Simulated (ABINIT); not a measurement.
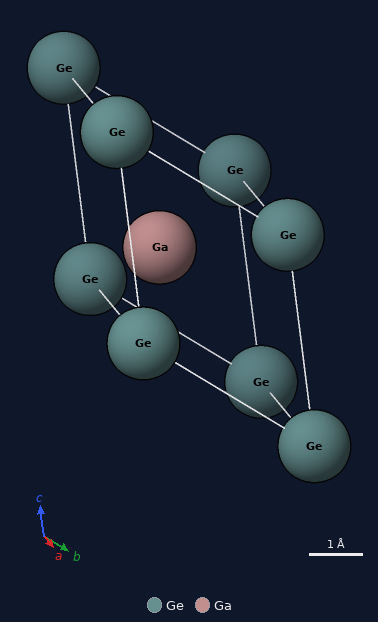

Fig. 1: The structure as given in the input (spheres-only view of the reduced cell, seen slightly off an axis). An atom can appear more than once, as a periodic image.

Geometry relaxation of GaGe

GaGe (2 atoms in the cell), computed with Kohn-Sham DFT of a periodic cell, PBE, JTH PAW PBE v2.0, no spin polarisation (ABINIT 10.8.3).

The structure derives from a Materials Project entry. The geometry was changed: uniaxial strain of 2 %.

## Log
```
.Version 10.8.3 of ABINIT
 Symmetries : space group I-4 m 2 (#119); Bravais tI (body-center tetrag.)
================================================================================
 Values of the parameters that define the memory need of the present run
     intxc =       0    ionmov =      15      iscf =      17    lmnmax =      18
     lnmax =       6     mgfft =      36  mpssoang =       3    mqgrid =    3001
     natom =       2  nloc_mem =       2    nspden =       1   nspinor =       1
    nsppol =       1      nsym =       8    n1xccc =       1    ntypat =       2
    occopt =       3   xclevel =       2
       mpw =        1656          nfft =       46656          nkpt =          13
 PAW method is used; the additional fine FFT grid is defined by:
   mgfftf=        48    nfftf =    110592
================================================================================
================================================================================

--------------------------------------------------------------------------------
------------- Echo of variables that govern the present computation ------------
--------------------------------------------------------------------------------
 -outvars: echo values of preprocessed input variables --------
            acell      7.8222470257E+00  7.8222470257E+00  7.7444194535E+00 Bohr
              amu      7.26100000E+01  6.97230000E+01
          chkprim           0
      chksymtnons           0
             ecut      2.20000000E+01 Hartree
           ionmov          15
              ixc          11
         kptrlatt        4    0    0      0    4    0      0    0    4
          kptrlen      3.09776778E+01
            natom           2
            nband          18
            ngfft          36      36      36
          ngfftdg          48      48      48
             nkpt          13
            nstep         100
             nsym           8
            ntime          60
           ntypat           2
           occopt           3
        pawecutdg      4.40000000E+01 Hartree
         pawxcdev           0
           prtden           0
        prtebands           0
           prteig           0
            prtwf           0
            rprim      0.0000000000E+00  7.0007141090E-01  7.1407283910E-01
                       7.0007141090E-01  0.0000000000E+00  7.1407283910E-01
                       7.0710678120E-01  7.0710678120E-01  0.0000000000E+00
          spgroup         119
           tolmxf      5.00000000E-04
           tolsym      1.00000000E-06
           tolvrs      1.00000000E-09
           tsmear      1.83747000E-03 Hartree
            typat      1  2
           useylm           1
           xangst      0.0000000000E+00  0.0000000000E+00  0.0000000000E+00
                       1.4489219990E+00  1.4489219990E+00  1.4779004389E+00
            xcart      0.0000000000E+00  0.0000000000E+00  0.0000000000E+00
                       2.7380657559E+00  2.7380657559E+00  2.7928270709E+00
             xred      0.0000000000E+00  0.0000000000E+00  0.0000000000E+00
                       2.5000000000E-01  2.5000000000E-01  2.5000000000E-01
            znucl       32.00000   31.00000

================================================================================

 chkinp: Checking input parameters for consistency.

================================================================================
== DATASET  1 ==================================================================

--- !DatasetInfo
iteration_state: {dtset: 1, }
dimensions: {natom: 2, nkpt: 13, mband: 18, nsppol: 1, nspinor: 1, nspden: 1, mpw: 1656, }
cutoff_energies: {ecut:  22.0, pawecutdg:  44.0, }
electrons: {nelect:   2.70000000E+01, charge:   0.00000000E+00, occopt:   3.00000000E+00, tsmear:   1.83747000E-03, }
meta: {optdriver: 0, ionmov: 15, optcell: 0, iscf: 17, paral_kgb: 0, }
...

 Exchange-correlation functional for the present dataset will be:
  GGA: Perdew-Burke-Ernzerhof functional - ixc=11
  J.P.Perdew, K.Burke, M.Ernzerhof, PRL 77, 3865 (1996)

 Real(R)+Recip(G) space primitive vectors, cartesian coordinates (Bohr,Bohr^-1):
 R(1)=  0.0000000  5.4761315  5.5856541  G(1)= -0.0913053  0.0913053  0.0895150
 R(2)=  5.4761315  0.0000000  5.5856541  G(2)=  0.0913053 -0.0913053  0.0895150
 R(3)=  5.4761315  5.4761315  0.0000000  G(3)=  0.0913053  0.0913053 -0.0895150
 Unit cell volume ucvol=  3.3500538E+02 bohr^3
 Angles (23,13,12)=  6.03285852E+01  6.03285852E+01  5.93428297E+01 degrees

 Coarse grid specifications (used for wave-functions):

 getcut: wavevector=  0.0000  0.0000  0.0000  ngfft=  36  36  36
         ecut(hartree)=     22.000   => boxcut(ratio)=   2.18012

 Fine grid specifications (used for densities):

 getcut: wavevector=  0.0000  0.0000  0.0000  ngfft=  48  48  48
         ecut(hartree)=     44.000   => boxcut(ratio)=   2.05543

--- Pseudopotential description ------------------------------------------------
- pspini: atom type   1  psp file is ./Ge.GGA_PBE-JTH.xml
 Pseudopotential format is: paw10
 basis_size (lnmax)=  6 (lmn_size= 18), orbitals=   0   0   1   1   2   2
 Spheres core radius: rc_sph= 2.30476891
 Shapefunction is SIN type: shapef(r)=[sin(pi*r/rshp)/(pi*r/rshp)]**2
 Radius for shape functions =  1.99988291
 Compensation charge density is not taken into account in XC energy/potential

- pspini: atom type   2  psp file is ./Ga.GGA_PBE-JTH.xml
 Pseudopotential format is: paw10
 basis_size (lnmax)=  6 (lmn_size= 18), orbitals=   0   0   1   1   2   2
 Spheres core radius: rc_sph= 2.10359248
 Shapefunction is BESSEL type: shapef(r,l)=aa(1,l)*jl(q(1,l)*r)+aa(2,l)*jl(q(2,l)*r)
 Radius for shape functions =  1.80829011
 Compensation charge density is not taken into account in XC energy/potential

   1.18479148E+03                                ecore*ucvol(ha*bohr**3)
--------------------------------------------------------------------------------

================================================================================

=== [ionmov=15] Fast inertial relaxation engine
================================================================================

--- Iteration: ( 1/60) Internal Cycle: (1/1)
--------------------------------------------------------------------------------

---SELF-CONSISTENT-FIELD CONVERGENCE--------------------------------------------

--- !BeginCycle
iteration_state: {dtset: 1, itime: 1, icycle: 1, }
solver: {iscf: 17, nstep: 100, nline: 4, wfoptalg: 10, }
tolerances: {tolvrs: 1.00E-09, }
...

     iter   Etot(hartree)      deltaE(h)  residm     nres2
 ETOT  1  -174.30511173272    -1.743E+02 1.519E+00 2.139E+00
 ETOT  2  -174.64708604455    -3.420E-01 3.391E-01 3.927E-01
 ETOT  3  -174.64539710708     1.689E-03 2.148E-01 8.240E-02
 ETOT  4  -174.64521992720     1.772E-04 1.206E-02 9.254E-03
 ETOT  5  -174.64525784554    -3.792E-05 1.904E-03 2.384E-03
 ETOT  6  -174.64527605137    -1.821E-05 1.186E-03 3.065E-04
 ETOT  7  -174.64527633412    -2.827E-07 1.232E-04 3.074E-05
 ETOT  8  -174.64527680538    -4.713E-07 2.784E-05 3.946E-06
 ETOT  9  -174.64527680104     4.342E-09 1.514E-05 9.503E-08
 ETOT 10  -174.64527680295    -1.916E-09 4.175E-07 4.089E-08
 ETOT 11  -174.64527680303    -8.077E-11 3.391E-07 1.059E-09
 ETOT 12  -174.64527680305    -2.026E-11 5.110E-08 2.450E-10

 At SCF step   12       nres2   =  2.45E-10 < tolvrs=  1.00E-09 =>converged.

 Cartesian components of stress tensor (hartree/bohr^3)
  sigma(1 1)=  6.74910738E-05  sigma(3 2)=  3.20426587E-13
  sigma(2 2)=  6.74910738E-05  sigma(3 1)=  3.20427118E-13
  sigma(3 3)=  2.55911176E-05  sigma(2 1)= -6.53670301E-13

--- !ResultsGS
iteration_state: {dtset: 1, itime: 1, icycle: 1, }
comment   : Summary of ground state results
lattice_vectors:
- [  0.0000000,   5.4761315,   5.5856541, ]
- [  5.4761315,   0.0000000,   5.5856541, ]
- [  5.4761315,   5.4761315,   0.0000000, ]
lattice_lengths: [   7.82225,    7.82225,    7.74442, ]
lattice_angles: [ 60.329,  60.329,  59.343, ] # degrees, (23, 13, 12)
lattice_volume:   3.3500538E+02
convergence: {deltae: -2.026E-11, res2:  2.450E-10, residm:  5.110E-08, diffor: null, }
etotal    :  -1.74645277E+02
entropy   :   0.00000000E+00
fermie    :   1.51760108E-01
cartesian_stress_tensor: # hartree/bohr^3
- [  6.74910738E-05,  -6.53670301E-13,   3.20427118E-13, ]
- [ -6.53670301E-13,   6.74910738E-05,   3.20426587E-13, ]
- [  3.20427118E-13,   3.20426587E-13,   2.55911176E-05, ]
pressure_GPa:  -1.5747E+00
xred      :
- [  0.0000E+00,   0.0000E+00,   0.0000E+00, Ge]
- [  2.5000E-01,   2.5000E-01,   2.5000E-01, Ga]
cartesian_forces: # hartree/bohr
- [  2.06516405E-27,  -2.06516405E-27,  -2.60314796E-27, ]
- [ -2.06516405E-27,   2.06516405E-27,   2.60314796E-27, ]
force_length_stats: {min:   3.91231190E-27, max:   3.91231190E-27, mean:   3.91231190E-27, }
...

 Integrated electronic density in atomic spheres:
 ------------------------------------------------
 Atom  Sphere_radius  Integrated_density
    1        2.30477         12.28057306
    2        2.10359         11.03066425

---OUTPUT-----------------------------------------------------------------------

 Cartesian coordinates (xcart) [bohr]
  0.00000000000000E+00  0.00000000000000E+00  0.00000000000000E+00
  2.73806575592929E+00  2.73806575592929E+00  2.79282707089157E+00
 Reduced coordinates (xred)
  0.00000000000000E+00  0.00000000000000E+00  0.00000000000000E+00
  2.50000000000000E-01  2.50000000000000E-01  2.50000000000000E-01
 Cartesian forces (fcart) [Ha/bohr]; max,rms= 2.60315E-27 2.25877E-27 (free atoms)
  2.06516405113836E-27 -2.06516405113836E-27 -2.60314796368540E-27
 -2.06516405113836E-27  2.06516405113836E-27  2.60314796368540E-27
 Gradient of E wrt nuclear positions in reduced coordinates (gred)
  2.58493941422821E-26  3.23117426778527E-27 -1.34657825873830E-43
 -2.58493941422821E-26 -3.23117426778526E-27 -2.41199381270957E-43
 Cartesian velocities (vel) [bohr*Ha/hbar]; max,rms= 0.00000E+00 0.00000E+00 (free atoms)
  0.00000000000000E+00  0.00000000000000E+00  0.00000000000000E+00
  0.00000000000000E+00  0.00000000000000E+00  0.00000000000000E+00
 Kinetic energy of ions (ekin) [Ha]=  0.00000000000000E+00
 Scale of Primitive Cell (acell) [bohr]
  7.82224702570000E+00  7.82224702570000E+00  7.74441945350000E+00
 Real space primitive translations (rprimd) [bohr]
  0.00000000000000E+00  5.47613151169013E+00  5.58565414178313E+00
  5.47613151169013E+00  0.00000000000000E+00  5.58565414178313E+00
  5.47613151202705E+00  5.47613151202705E+00  0.00000000000000E+00
 Total energy (etotal) [Ha]= -1.74645276803054E+02

 At Broyd/MD step   1, gradients are converged :
  max grad (force/stress) = 2.6031E-27 < tolmxf= 5.0000E-04 ha/bohr (free atoms)

================================================================================

 ----iterations are completed or convergence reached----

 Mean square residual over all n,k,spin=   28.004E-11; max=  51.104E-09
 reduced coordinates (array xred) for    2 atoms
       0.000000000000      0.000000000000      0.000000000000
       0.250000000000      0.250000000000      0.250000000000
 rms dE/dt=  3.8141E-26; max dE/dt=  5.1699E-26; dE/dt below (all hartree)
    1       0.000000000000     -0.000000000000      0.000000000000
    2       0.000000000000     -0.000000000000      0.000000000000

 cartesian coordinates (angstrom) at end:
    1      0.00000000000000     0.00000000000000     0.00000000000000
    2      1.44892199900871     1.44892199900871     1.47790043890617

 cartesian forces (hartree/bohr) at end:
    1      0.00000000000000    -0.00000000000000    -0.00000000000000
    2     -0.00000000000000     0.00000000000000     0.00000000000000
 frms,max,avg= 2.2587743E-27 2.6031480E-27   0.000E+00  0.000E+00  0.000E+00 h/b

 cartesian forces (eV/Angstrom) at end:
    1      0.00000000000000    -0.00000000000000    -0.00000000000000
    2     -0.00000000000000     0.00000000000000     0.00000000000000
 frms,max,avg= 1.1615085E-25 1.3385925E-25   0.000E+00  0.000E+00  0.000E+00 e/A
 length scales=  7.822247025700  7.822247025700  7.744419453500 bohr
              =  4.139354861246  4.139354861246  4.098170283686 angstroms
 Fermi (or HOMO) energy (hartree) =   0.15176   Average Vxc (hartree)=  -0.32082
 Eigenvalues (hartree) for nkpt=  13  k points:
 kpt#   1, nband= 18, wtk=  0.01563, kpt=  0.0000  0.0000  0.0000 (reduced coord)
  -0.73704   -0.73670   -0.73670   -0.73640   -0.73593   -0.38535   -0.38512   -0.38512
  -0.38333   -0.38306   -0.24092    0.19980    0.20441    0.20441    0.21084    0.30035
   0.30035    0.30277
      occupation numbers for kpt#   1
   2.00000    2.00000    2.00000    2.00000    2.00000    2.00000    2.00000    2.00000
   2.00000    2.00000    2.00000    0.00000    0.00000    0.00000    0.00000    0.00000
   0.00000    0.00000
 prteigrs : prtvol=0 or 1, do not print more k-points.

--- !EnergyTerms
iteration_state     : {dtset: 1, itime: 1, icycle: 1, }
comment             : Components of total free energy in Hartree
kinetic             :  1.13567617515740E+01
hartree             :  4.98671325515027E+01
xc                  : -3.87637978661598E+00
Ewald energy        : -8.91398193893529E+01
psp_core            :  3.53663423673581E+00
local_psp           : -1.43929435982555E+02
PAW spherical_terms : -2.45962406453257E+00
internal            : -1.74644730683244E+02
'-kT*entropy'       : -5.48300628462026E-04
total_energy        : -1.74645278983872E+02
total_energy_eV     : -4.75234014246726E+03
...

--- !EnergyTermsDC
iteration_state     : {dtset: 1, itime: 1, icycle: 1, }
comment             : '"Double-counting" decomposition of free energy'
band_energy         : -1.12936654032396E+01
Ewald energy        : -8.91398193893529E+01
psp_core            :  3.53663423673581E+00
xc_dc               : -4.88559699232750E+01
PAW spherical_terms : -2.88919080232938E+01
internal            : -1.74644728502426E+02
'-kT*entropy'       : -5.48300628462026E-04
total_energy_dc     : -1.74645276803054E+02
total_energy_dc_eV  : -4.75234008312417E+03
...

--- !EnergyTermsWithPAWCore
iteration_state     : {dtset: 1, itime: 1, icycle: 1, }
comment             : 'Components of total free energy, including PAW core contributions'
Total energy        : -4.04302986978065E+03
Total energy DC     : -4.04302986759983E+03
Total energy (eV)   : -1.10016447390639E+05
Total energy DC (eV): -1.10016447331296E+05
...

 Cartesian components of stress tensor (hartree/bohr^3)
  sigma(1 1)=  6.74910738E-05  sigma(3 2)=  3.20426587E-13
  sigma(2 2)=  6.74910738E-05  sigma(3 1)=  3.20427118E-13
  sigma(3 3)=  2.55911176E-05  sigma(2 1)= -6.53670301E-13

-Cartesian components of stress tensor (GPa)         [Pressure= -1.5747E+00 GPa]
- sigma(1 1)=  1.98565595E+00  sigma(3 2)=  9.42727566E-09
- sigma(2 2)=  1.98565595E+00  sigma(3 1)=  9.42729128E-09
- sigma(3 3)=  7.52916674E-01  sigma(2 1)= -1.92316442E-08

== END DATASET(S) ==============================================================
================================================================================

 -outvars: echo values of variables after computation  --------
            acell      7.8222470257E+00  7.8222470257E+00  7.7444194535E+00 Bohr
           etotal     -1.7464527680E+02
            fcart      2.0651640511E-27 -2.0651640511E-27 -2.6031479637E-27
                      -2.0651640511E-27  2.0651640511E-27  2.6031479637E-27
            rprim      0.0000000000E+00  7.0007141090E-01  7.1407283910E-01
                       7.0007141090E-01  0.0000000000E+00  7.1407283910E-01
                       7.0710678120E-01  7.0710678120E-01  0.0000000000E+00
           strten      6.7491073786E-05  6.7491073786E-05  2.5591117603E-05
                       3.2042658691E-13  3.2042711776E-13 -6.5367030061E-13
           xangst      0.0000000000E+00  0.0000000000E+00  0.0000000000E+00
                       1.4489219990E+00  1.4489219990E+00  1.4779004389E+00
             xred      0.0000000000E+00  0.0000000000E+00  0.0000000000E+00
                       2.5000000000E-01  2.5000000000E-01  2.5000000000E-01
 Calculation completed.
```

This output came from the following input.

## Input file
```
# Pseudopotentials
pp_dirpath "./"
pseudos "Ge.GGA_PBE-JTH.xml, Ga.GGA_PBE-JTH.xml"

# Structure
acell 7.8222470257 7.8222470257 7.7444194535
rprim
     0.0000000000     0.7000714109     0.7140728391
     0.7000714109     0.0000000000     0.7140728391
     0.7071067812     0.7071067812     0.0000000000
ntypat 2
znucl 32 31
natom 2
typat 1 2
xred
     0.0000000000     0.0000000000     0.0000000000
     0.2500000000     0.2500000000     0.2500000000
chkprim 0
chksymtnons 0
tolsym 1.0e-6

# Plane-wave basis
ecut 22.0
pawecutdg 44.0
pawxcdev 0

# k points
kptopt 1
ngkpt 4 4 4
nshiftk 1
shiftk 0.0 0.0 0.0

# Exchange and correlation
ixc 11

# Bands and occupations
nband 18
occopt 3
tsmear 0.00183747

# SCF cycle
nstep 100
tolvrs 1.0e-9

# Output
iomode 3
prtwf 0
prtden 0
prteig 0
prtebands 0

# Relaxation
ionmov 15
ntime 60
tolmxf 0.0005
```

Command:
```bash
abinit run.abi > log 2>&1
```

## Summary

- outcome: converged
- space group (tolerance 0.01 Å): I-4m2 (119)
- electrons treated: 27
- free energy: −4752.3401 eV
- Fermi energy: 4.130 eV
- gap on the k-point mesh: none (metallic)
- pressure: −1.57 GPa
- final volume: 49.64 Å³
- largest force (length of the vector): under 0.001 eV/Å
- hardware: 1 thread of Arm Neoverse V1, 24 GiB of memory available, shared host
- wall time: 18 s
- peak memory: 0.12 GiB
